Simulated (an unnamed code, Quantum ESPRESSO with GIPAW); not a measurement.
# From 23Na NMR to local structure in Na3YCl6

A crystal of composition Na3YCl6 (one database entry, not always the ambient form) has the 23Na spectrum and parameters below, calculated by GIPAW (PBEsol; quadrupolar values from a field gradient by the unnamed code; shifts against aqueous Na+, scatter of the reference line 2 ppm; spans on the shift scale).

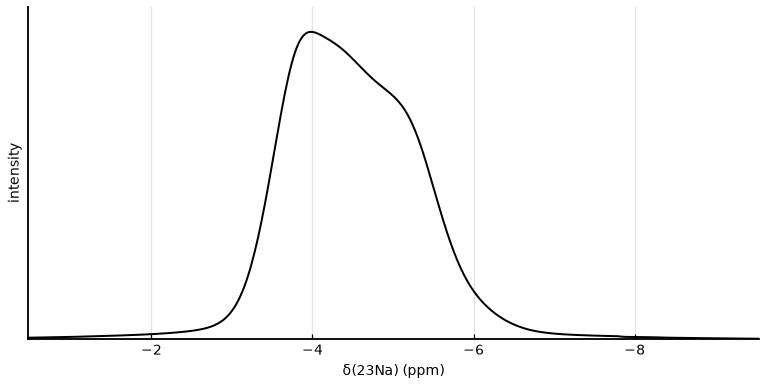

Simulated spectrum: 23Na fast MAS, 14.1 T (158.9 MHz), central transition to second order, lines broadened by 0.8 ppm; rigid lattice, with dipolar and J couplings and satellite transitions left out. Most prominent maxima (ppm: height): -3.98: 1.00.

| line | δ_iso (ppm) | relative area | span (ppm) | skew | \|C_Q\| (MHz) | η_Q |
| --- | --- | --- | --- | --- | --- | --- |
| A | -3.8 | 1 | 8.0 | -1.00 | 0.20 | 0.00 |
| B | -3.9 | 2 | 14.3 | -1.00 | 0.97 | 0.00 |

**Question.** What do these values say of the surroundings and site symmetry of Na?

A and B: skew ±1 and η_Q = 0 point to an axis of order three or more. The areas settle A and B, whose multiplicities are unique. The largest C_Q goes with Na(1), whose bond lengths spread most. The structure behind these values (space group R-3; other structures could give like values):

| line | surroundings | neighbours | bonds (Å) | site symmetry |
| --- | --- | --- | --- | --- |
| A | NaCl6 | 6 | 2.800 | -3 |
| B | NaCl6 | 6 | 2.74 to 2.95 | 3 |

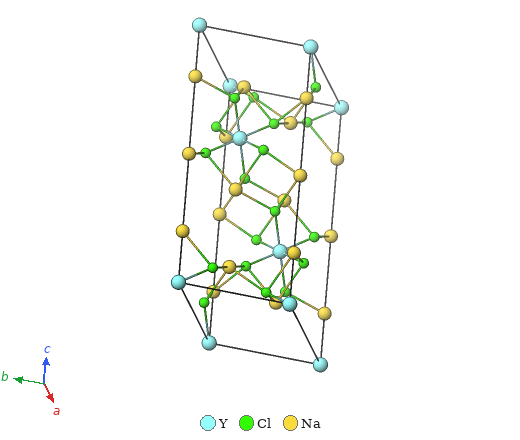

The structure (yttrium light teal, chlorine green, sodium yellow). Bonds to atoms that aren't drawn are left out. Some periodic images of atoms are drawn too.

Measured cost of this study's runs, whether or not they are used above (PBEsol, Na3YCl6, 10 atoms, k-mesh 3×3×3), on shared hosts:

| program | run | cutoff | hardware | wall time |
| --- | --- | --- | --- | --- |
| unnamed code | SCF and fields at the nuclei | 420 eV | 4 threads of AMD EPYC 9R45 (Zen 5) | 0.63 s |

Each time is that of one step. Some steps read the files of earlier runs, which need not all be listed here.

[Hosts, paths, dates, database ids (printed as entryN), source tags and the programs' standing remarks are cut or masked in the printed files.]

[This study's Quantum ESPRESSO runs used a patched development version (8.0dev).]
